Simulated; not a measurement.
ScAlSbP3 (6 atoms in the cell, total charge +4), run with an electronic-structure code.

```
crystal:
  lattice:
    - [5.3017703004, 0.0, 0.0]
    - [-2.6508851502, 4.5914677652, 0.0]
    - [0.0, 0.0, 5.243197404]
  atoms:
    - { symbol: Sc, position: [0.0, 0.0, 0.0] }
    - { symbol: Al, position: [0.6666666667, 0.3333333333, 0.0] }
    - { symbol: Sb, position: [0.3333333333, 0.6666666667, 0.0] }
    - { symbol: P, position: [0.9456606729, 0.4728303364, 0.5] }
    - { symbol: P, position: [0.5271696636, 0.4728303364, 0.5] }
    - { symbol: P, position: [0.5271696636, 0.0543393271, 0.5] }
basis:
  ecutwfc: 420
kpoints:
  mp_grid: { grid: [12, 12, 8] }
hamiltonian:
  xc: pbe
scf:
  occupations: { method: gaussian, width: 0.1 }
  max_iter: 100
output:
  forces: true
  eigenvalues: true
  stress: true
total_charge: 4
```

Launched with:
```bash
dft run input.yaml --threads 1 --pin off --max-ram 2560MiB --backend cpu --events-out ev --progress --plain --runs-dir out
```

### What does the convergence history look like?

It converged, after 12 iterations. The residual falls at every step. The input holds a fault (a charge that the system can't hold). The SCF closed all the same, which doesn't make the results meaningful for the real system.

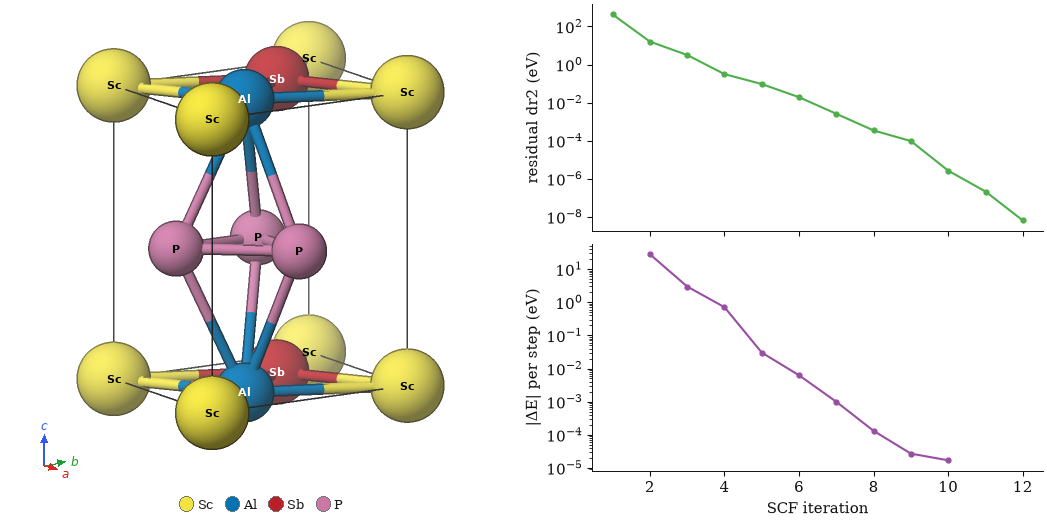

Beside the plot: the structure in its conventional cell.

SCF iterations of a calculation: density residual dr2, step-to-step change of the Harris–Foulkes energy. Energy differences below 3 × 10⁻⁶ eV aren't drawn. The starting density is a sum of atomic densities corrected by a trained network.

The run behind this (6 atoms in its input) needed 21 s of wall time on one thread of Intel Xeon 6975P-C (Granite Rapids), with a peak memory of 0.56 GiB. The host was shared, and the program was a development build.
